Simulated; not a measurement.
# CH4InN: geometry relaxation

System: CH4InN.
Method: RKS PBE0-D4/def2-TZVP.

Figures and captions count atoms from 1; the log counts them from 0 in places.

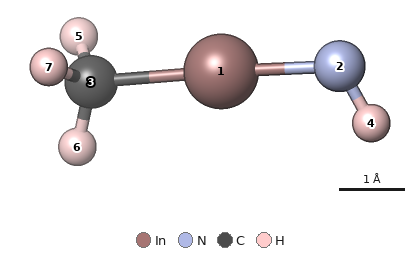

Fig. 1: The structure as given in the input (ball-and-stick view, seen at a tilt; atoms are numbered from 1 in the order of the input). Sticks mark near contacts. Bond lengths as drawn: C–H 1.09 Å, C–In 2.12 Å, H–N 1.02 Å and In–N 1.92 Å.

**Input**
```yaml
crystal:
  periodic: [false, false, false]
  atoms:
    - {symbol: In, position_ang: [-0.664085, -0.535264, -0.157375]}
    - {symbol: N, position_ang: [-0.232038, -2.218599, 0.664427]}
    - {symbol: C, position_ang: [-1.206576, 1.292517, -1.088449]}
    - {symbol: H, position_ang: [-0.957604, -2.923547, 0.534599]}
    - {symbol: H, position_ang: [-0.465693, 1.550314, -1.846622]}
    - {symbol: H, position_ang: [-2.184638, 1.208040, -1.561848]}
    - {symbol: H, position_ang: [-1.240300, 2.086876, -0.341421]}
basis:
  gaussian: {orbitals: def2-TZVP}
hamiltonian: {xc: pbe0, dispersion: d4}
relax: {f_tol: 0.005, max_steps: 200}
```

Hardware: 8 threads of Intel Xeon @ 2.50GHz, 31 GiB of memory available, shared host.

Run as:
```bash
dft run in.yaml --threads 8 --pin off --events-out ev --progress --plain --max-ram 19148MiB
```

**The program's output**
```
Functional definition: PBE0
  name "PBE0"
  cite "Adamo & Barone, J. Chem. Phys. 110, 6158 (1999) doi:10.1063/1.478522"
  cite "Perdew, Burke & Ernzerhof, Phys. Rev. Lett. 77, 3865 (1996) doi:10.1103/PhysRevLett.77.3865"
  parent pbe
  parameter a = 0.25
  parameter kappa = 0.804
  parameter beta = 0.06672455060314922
  exchange = (1 - a)*pbe_x(kappa = kappa, mu = beta*pi^2/3) + a*exact_x
  correlation = pbe_c(beta = beta)
992 factors; their error is unknown
mean field evaluation 1: about -7744.4893 eV, gradient 8.9e1 eV
mean field evaluation 2: about -7645.4701 eV, gradient 1.6e2 eV
mean field evaluation 4: about -7760.3657 eV, gradient 2.4e1 eV
mean field evaluation 8: about -7762.1084 eV, gradient 1.4e-1 eV
mean field evaluation 16: about -7762.1497 eV, gradient 3.0e-3 eV
mean field -7762.14970338 eV, -285.2537402252 hartree, gradient 7.4e-5 eV, S^2 0.000000; 0 other end points of the search recorded, 0 dependent functions left out
the calculation of the forces begins
reference -7762.14974614 eV, -285.2537417966 hartree; 19, 19 occupied and 117, 117 virtual orbitals, 992 factors
relax step   1: F+E_penalty+E_count = -7762.23918133 eV  Δ(F+E_penalty+E_count) = +0.000e0 eV  max|allowed force component| = 1.036e0 eV/Å  Δτ_max = 0.0000 Å  (29 SCF iters, accepted)
these checks for a lower state are left out or cut short: starts, cluster_reference, orbital_swaps, neighbouring_geometries, increment
992 factors; their error is unknown
mean field -7762.22230091 eV, -285.2564081350 hartree, gradient 1.4e-5 eV, S^2 0.000000; 0 other end points of the search recorded, 0 dependent functions left out
the calculation of the forces begins
reference -7762.22234310 eV, -285.2564096856 hartree; 19, 19 occupied and 117, 117 virtual orbitals, 992 factors
relax step   2: F+E_penalty+E_count = -7762.31193498 eV  Δ(F+E_penalty+E_count) = -7.275e-2 eV  max|allowed force component| = 3.326e-1 eV/Å  Δτ_max = 0.1945 Å  (32 SCF iters, accepted)
these checks for a lower state are left out or cut short: starts, cluster_reference, orbital_swaps, neighbouring_geometries, increment
992 factors; their error is unknown
mean field evaluation 32: about -7762.2500 eV, gradient 1.4e-5 eV
mean field -7762.25002359 eV, -285.2574269249 hartree, gradient 1.4e-5 eV, S^2 0.000000; 0 other end points of the search recorded, 0 dependent functions left out
the calculation of the forces begins
reference -7762.25006598 eV, -285.2574284829 hartree; 19, 19 occupied and 117, 117 virtual orbitals, 992 factors
relax step   3: F+E_penalty+E_count = -7762.33979678 eV  Δ(F+E_penalty+E_count) = -2.786e-2 eV  max|allowed force component| = 1.736e-1 eV/Å  Δτ_max = 0.0874 Å  (31 SCF iters, accepted)
these checks for a lower state are left out or cut short: starts, cluster_reference, orbital_swaps, neighbouring_geometries, increment
992 factors; their error is unknown
mean field -7762.25309275 eV, -285.2575397145 hartree, gradient 1.2e-5 eV, S^2 0.000000; 0 other end points of the search recorded, 0 dependent functions left out
the calculation of the forces begins
reference -7762.25313506 eV, -285.2575412695 hartree; 19, 19 occupied and 117, 117 virtual orbitals, 992 factors
relax step   4: F+E_penalty+E_count = -7762.34298745 eV  Δ(F+E_penalty+E_count) = -3.191e-3 eV  max|allowed force component| = 1.065e-1 eV/Å  Δτ_max = 0.0267 Å  (32 SCF iters, accepted)
these checks for a lower state are left out or cut short: starts, cluster_reference, orbital_swaps, neighbouring_geometries, increment
992 factors; their error is unknown
mean field -7762.25497898 eV, -285.2576090322 hartree, gradient 1.2e-5 eV, S^2 0.000000; 0 other end points of the search recorded, 0 dependent functions left out
the calculation of the forces begins
reference -7762.25502112 eV, -285.2576105808 hartree; 19, 19 occupied and 117, 117 virtual orbitals, 992 factors
relax step   5: F+E_penalty+E_count = -7762.34498730 eV  Δ(F+E_penalty+E_count) = -2.000e-3 eV  max|allowed force component| = 9.653e-2 eV/Å  Δτ_max = 0.0256 Å  (32 SCF iters, accepted)
these checks for a lower state are left out or cut short: starts, cluster_reference, orbital_swaps, neighbouring_geometries, increment
992 factors; their error is unknown
mean field -7762.25553838 eV, -285.2576295897 hartree, gradient 1.2e-5 eV, S^2 0.000000; 0 other end points of the search recorded, 0 dependent functions left out
the calculation of the forces begins
reference -7762.25558041 eV, -285.2576311342 hartree; 19, 19 occupied and 117, 117 virtual orbitals, 992 factors
relax step   6: F+E_penalty+E_count = -7762.34558684 eV  Δ(F+E_penalty+E_count) = -5.995e-4 eV  max|allowed force component| = 7.313e-2 eV/Å  Δτ_max = 0.0151 Å  (33 SCF iters, accepted)
these checks for a lower state are left out or cut short: starts, cluster_reference, orbital_swaps, neighbouring_geometries, increment
992 factors; their error is unknown
mean field -7762.25561586 eV, -285.2576324372 hartree, gradient 1.2e-5 eV, S^2 0.000000; 0 other end points of the search recorded, 0 dependent functions left out
the calculation of the forces begins
reference -7762.25565785 eV, -285.2576339800 hartree; 19, 19 occupied and 117, 117 virtual orbitals, 992 factors
relax step   7: F+E_penalty+E_count = -7762.34569530 eV  Δ(F+E_penalty+E_count) = -1.085e-4 eV  max|allowed force component| = 6.928e-2 eV/Å  Δτ_max = 0.0055 Å  (34 SCF iters, accepted)
these checks for a lower state are left out or cut short: starts, cluster_reference, orbital_swaps, neighbouring_geometries, increment
992 factors; their error is unknown
mean field evaluation 64: about -7762.2556 eV, gradient 3.2e-1 eV
mean field -7762.25573869 eV, -285.2576369510 hartree, gradient 1.2e-5 eV, S^2 0.000000; 0 other end points of the search recorded, 0 dependent functions left out
the calculation of the forces begins
reference -7762.25578066 eV, -285.2576384934 hartree; 19, 19 occupied and 117, 117 virtual orbitals, 992 factors
relax step   8: F+E_penalty+E_count = -7762.34580252 eV  Δ(F+E_penalty+E_count) = -1.072e-4 eV  max|allowed force component| = 1.652e-2 eV/Å  Δτ_max = 0.0041 Å  (34 SCF iters, accepted)
these checks for a lower state are left out or cut short: starts, cluster_reference, orbital_swaps, neighbouring_geometries, increment
992 factors; their error is unknown
mean field -7762.25576234 eV, -285.2576378199 hartree, gradient 1.2e-5 eV, S^2 0.000000; 0 other end points of the search recorded, 0 dependent functions left out
the calculation of the forces begins
reference -7762.25580431 eV, -285.2576393625 hartree; 19, 19 occupied and 117, 117 virtual orbitals, 992 factors
relax step   9: F+E_penalty+E_count = -7762.34582190 eV  Δ(F+E_penalty+E_count) = -1.937e-5 eV  max|allowed force component| = 7.819e-3 eV/Å  Δτ_max = 0.0033 Å  (34 SCF iters, accepted)
these checks for a lower state are left out or cut short: starts, cluster_reference, orbital_swaps, neighbouring_geometries, increment
992 factors; their error is unknown
mean field -7762.25576115 eV, -285.2576377762 hartree, gradient 1.2e-5 eV, S^2 0.000000; 0 other end points of the search recorded, 0 dependent functions left out
the calculation of the forces begins
reference -7762.25580312 eV, -285.2576393188 hartree; 19, 19 occupied and 117, 117 virtual orbitals, 992 factors
relax step  10: F+E_penalty+E_count = -7762.34582623 eV  Δ(F+E_penalty+E_count) = -4.338e-6 eV  max|allowed force component| = 6.343e-3 eV/Å  Δτ_max = 0.0017 Å  (34 SCF iters, accepted)
these checks for a lower state are left out or cut short: starts, cluster_reference, orbital_swaps, neighbouring_geometries, increment
992 factors; their error is unknown
mean field -7762.25576380 eV, -285.2576378738 hartree, gradient 1.2e-5 eV, S^2 0.000000; 0 other end points of the search recorded, 0 dependent functions left out
the calculation of the forces begins
reference -7762.25580578 eV, -285.2576394163 hartree; 19, 19 occupied and 117, 117 virtual orbitals, 992 factors
relax step  11: F+E_penalty+E_count = -7762.34582781 eV  Δ(F+E_penalty+E_count) = -1.576e-6 eV  max|allowed force component| = 2.782e-4 eV/Å  Δτ_max = 0.0009 Å  (34 SCF iters, accepted)
992 factors; their error is unknown
mean field evaluation 96: about -7762.2558 eV, gradient 1.2e-5 eV
```

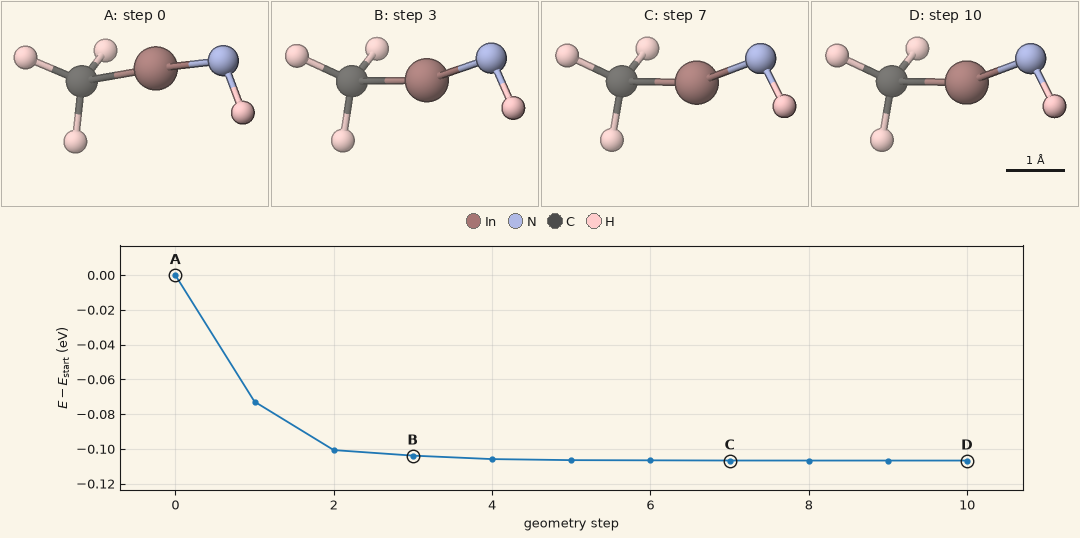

Fig. 2: Frames of the relaxation (ball-and-stick view, seen at a tilt) above the curves, on which the letters mark them (the first geometry is step 0 here and step 1 in the log).

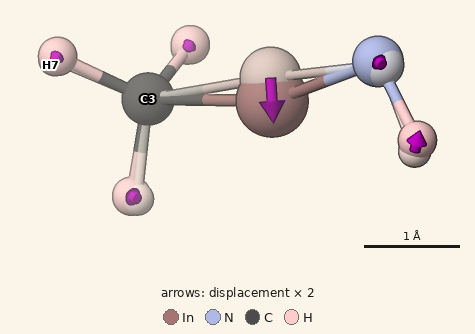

Fig. 3: Start (faint) and end (solid) with the displacements as pink arrows, magnified 2 times (ball-and-stick view, seen at a tilt). The two geometries are laid on each other by the best rigid fit. The energy falls by 0.107 eV in 10 geometry steps. Largest force component: 1 eV/Å at the start, 0.00028 eV/Å at the end. In1 moves most after the best rigid fit: 0.25 Å. Largest moves by element: In 0.25 Å, H 0.13 Å, N 0.08 Å. C stays in place. Among the contacts that change: In1–N2 1.922 → 1.891 Å, In1–C3 2.122 → 2.111 Å. Among the angles that change: N2–In1–C3 177.9° → 166.6°. (Atoms are counted from 1 in the order of the input.)

```
mean field -7762.25576380 eV, -285.2576378738 hartree, gradient 1.2e-5 eV, S^2 0.000000; 1 other end points of the search recorded, 0 dependent functions left out
the calculation of the forces begins
reference -7762.25580578 eV, -285.2576394163 hartree; 19, 19 occupied and 117, 117 virtual orbitals, 992 factors
Total energy: -7762.34586978 eV, -285.2609492076 hartree
Atom 0 at    -0.880851    -0.615567    -0.242534 Å, force     0.000214    -0.000200     0.000167 eV/Å
Atom 1 at    -0.211084    -2.142745     0.648376 Å, force    -0.000278    -0.000003    -0.000128 eV/Å
Atom 2 at    -1.206699     1.291325    -1.088213 Å, force    -0.000016     0.000081    -0.000043 eV/Å
Atom 3 at    -0.848820    -2.938932     0.597287 Å, force     0.000131     0.000027     0.000054 eV/Å
Atom 4 at    -0.425940     1.514090    -1.815900 Å, force    -0.000016     0.000046    -0.000028 eV/Å
Atom 5 at    -2.174846     1.301357    -1.589756 Å, force    -0.000021     0.000002    -0.000005 eV/Å
Atom 6 at    -1.202693     2.050809    -0.305950 Å, force    -0.000015     0.000048    -0.000016 eV/Å
Dipole moment:    -0.445016     0.652882    -0.463751 e Å
```

**Trajectory as extended XYZ (Å, eV, eV/Å), 11 frames, from step=1 to step=11**
```
7
Properties=species:S:1:pos:R:3:forces:R:3 step=1 energy=-7762.23918
In   -0.6641   -0.5353   -0.1574   -0.6229  -1.0358   0.0408
N    -0.2320   -2.2186    0.6644    0.4469   0.8295  -0.0599
C    -1.2066    1.2925   -1.0884    0.4624   0.2108   0.1650
H    -0.9576   -2.9235    0.5346   -0.2233   0.1359  -0.1648
H    -0.4657    1.5503   -1.8466   -0.0315   0.0294  -0.0081
H    -2.1846    1.2080   -1.5618   -0.0123  -0.1911   0.0630
H    -1.2403    2.0869   -0.3414   -0.0193   0.0214  -0.0361
7
Properties=species:S:1:pos:R:3:forces:R:3 step=2 energy=-7762.31193
In   -0.8327   -0.6097   -0.2195    0.3326   0.1189   0.1316
N    -0.2057   -2.1769    0.6632   -0.1726   0.2544  -0.1804
C    -1.1736    1.3049   -1.0757   -0.1231  -0.1960   0.0044
H    -0.9144   -2.9048    0.5510    0.0185  -0.1809   0.0739
H    -0.4463    1.5669   -1.8453    0.0011  -0.1335   0.0361
H    -2.1549    1.1750   -1.5346   -0.0492   0.2668  -0.1204
H    -1.2234    2.1050   -0.3359   -0.0072  -0.1296   0.0549
7
Properties=species:S:1:pos:R:3:forces:R:3 step=3 energy=-7762.33980
In   -0.8279   -0.6036   -0.2191    0.0414  -0.0600   0.0431
N    -0.2012   -2.1668    0.6618   -0.0856   0.1736  -0.1062
C    -1.1991    1.2923   -1.0845   -0.0697  -0.0210  -0.0283
H    -0.8961   -2.9112    0.5629    0.0317  -0.0624   0.0387
H    -0.4358    1.5313   -1.8271   -0.0369  -0.0348   0.0172
H    -2.1783    1.2497   -1.5733    0.1387   0.0527   0.0530
H    -1.2126    2.0686   -0.3174   -0.0195  -0.0481  -0.0174
7
Properties=species:S:1:pos:R:3:forces:R:3 step=4 energy=-7762.34299
In   -0.8450   -0.6073   -0.2268    0.0094  -0.0396   0.0190
N    -0.2007   -2.1559    0.6581   -0.0929   0.0534  -0.0674
C    -1.2046    1.2889   -1.0862   -0.0464   0.0176  -0.0299
H    -0.8816   -2.9159    0.5723    0.0632  -0.0144   0.0381
H    -0.4314    1.5195   -1.8206   -0.0263  -0.0087   0.0072
H    -2.1793    1.2747   -1.5827    0.1065   0.0098   0.0516
H    -1.2082    2.0564   -0.3108   -0.0135  -0.0181  -0.0186
7
Properties=species:S:1:pos:R:3:forces:R:3 step=5 energy=-7762.34499
In   -0.8671   -0.6127   -0.2364   -0.0031  -0.0085   0.0013
N    -0.2035   -2.1458    0.6531   -0.0965  -0.0616  -0.0285
C    -1.2078    1.2882   -1.0877   -0.0030   0.0260  -0.0105
H    -0.8631   -2.9270    0.5859    0.0866   0.0506   0.0272
H    -0.4280    1.5124   -1.8161   -0.0041   0.0046  -0.0009
H    -2.1768    1.2964   -1.5891    0.0224  -0.0143   0.0167
H    -1.2047    2.0490   -0.3065   -0.0022   0.0033  -0.0053
7
Properties=species:S:1:pos:R:3:forces:R:3 step=6 energy=-7762.34559
In   -0.8776   -0.6151   -0.2410   -0.0008  -0.0029   0.0006
N    -0.2073   -2.1428    0.6501   -0.0731  -0.0723  -0.0125
C    -1.2078    1.2897   -1.0882    0.0118   0.0153   0.0008
H    -0.8533   -2.9353    0.5939    0.0688   0.0642   0.0131
H    -0.4266    1.5123   -1.8154    0.0025   0.0035  -0.0010
H    -2.1752    1.3026   -1.5904   -0.0108  -0.0119  -0.0013
H    -1.2033    2.0489   -0.3057    0.0017   0.0041   0.0005
7
Properties=species:S:1:pos:R:3:forces:R:3 step=7 energy=-7762.34569
In   -0.8795   -0.6157   -0.2418   -0.0201   0.0359  -0.0232
N    -0.2120   -2.1426    0.6477    0.0667   0.0348   0.0225
C    -1.2069    1.2908   -1.0881    0.0009  -0.0045   0.0020
H    -0.8488   -2.9369    0.5967   -0.0513  -0.0693  -0.0022
H    -0.4260    1.5134   -1.8156    0.0026   0.0023  -0.0030
H    -2.1750    1.3012   -1.5898    0.0012  -0.0034   0.0019
H    -1.2027    2.0501   -0.3058    0.0000   0.0041   0.0021
7
Properties=species:S:1:pos:R:3:forces:R:3 step=8 energy=-7762.34580
In   -0.8832   -0.6163   -0.2435    0.0165  -0.0121   0.0129
N    -0.2102   -2.1422    0.6486   -0.0144   0.0095  -0.0109
C    -1.2068    1.2910   -1.0881   -0.0068   0.0056  -0.0055
H    -0.8482   -2.9383    0.5975    0.0037  -0.0026   0.0029
H    -0.4256    1.5135   -1.8155    0.0001  -0.0010   0.0001
H    -2.1747    1.3024   -1.5901    0.0010   0.0016   0.0000
H    -1.2023    2.0502   -0.3056   -0.0001  -0.0009   0.0006
7
Properties=species:S:1:pos:R:3:forces:R:3 step=9 energy=-7762.34582
In   -0.8802   -0.6153   -0.2423   -0.0034  -0.0078   0.0009
N    -0.2111   -2.1431    0.6484   -0.0015   0.0023  -0.0016
C    -1.2070    1.2914   -1.0884    0.0048   0.0007   0.0023
H    -0.8488   -2.9395    0.5975    0.0015   0.0059  -0.0013
H    -0.4260    1.5140   -1.8159   -0.0001   0.0010  -0.0001
H    -2.1750    1.3020   -1.5901   -0.0014  -0.0030   0.0003
H    -1.2028    2.0507   -0.3060    0.0001   0.0009  -0.0005
7
Properties=species:S:1:pos:R:3:forces:R:3 step=10 energy=-7762.34583
In   -0.8805   -0.6155   -0.2423   -0.0012   0.0063  -0.0029
N    -0.2112   -2.1428    0.6483    0.0019  -0.0045   0.0026
C    -1.2065    1.2914   -1.0881    0.0002  -0.0012   0.0005
H    -0.8492   -2.9388    0.5971    0.0001  -0.0006   0.0003
H    -0.4260    1.5144   -1.8161   -0.0002  -0.0008   0.0002
H    -2.1748    1.3005   -1.5894   -0.0006   0.0016  -0.0008
H    -1.2028    2.0511   -0.3061   -0.0002  -0.0008   0.0002
7
Properties=species:S:1:pos:R:3:forces:R:3 step=11 energy=-7762.34583
In   -0.8809   -0.6156   -0.2425    0.0002  -0.0002   0.0002
N    -0.2111   -2.1427    0.6484   -0.0003   0.0000  -0.0001
C    -1.2067    1.2913   -1.0882    0.0000   0.0001   0.0000
H    -0.8488   -2.9389    0.5973    0.0001   0.0000   0.0001
H    -0.4259    1.5141   -1.8159    0.0000   0.0000   0.0000
H    -2.1748    1.3014   -1.5898    0.0000   0.0000   0.0000
H    -1.2027    2.0508   -0.3059    0.0000   0.0000   0.0000
```

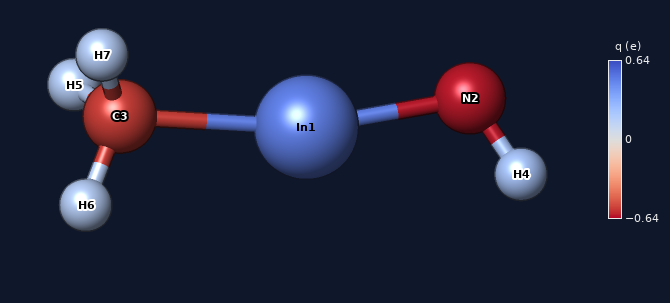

Fig. 4: Mulliken charges, as the colour of each atom (ball-and-stick view, seen at a tilt; atoms are numbered from 1 in the order of the input; Mulliken charges depend strongly on the basis). By element: In +0.48, N −0.61, C −0.55 and H +0.16 to +0.21 e.

**Results in brief**

```csv
quantity,value
outcome,converged
total energy,−7762.3459 eV
mean-field energy,−7762.2558 eV
dispersion energy,−0.0901 eV
SCF solution under orbital rotations,stable
largest force (length of the vector) at the end,under 0.001 eV/Å
dipole moment,4.40 D
wall time,12 s (CPU time 68 s)
peak memory,0.52 GiB
```
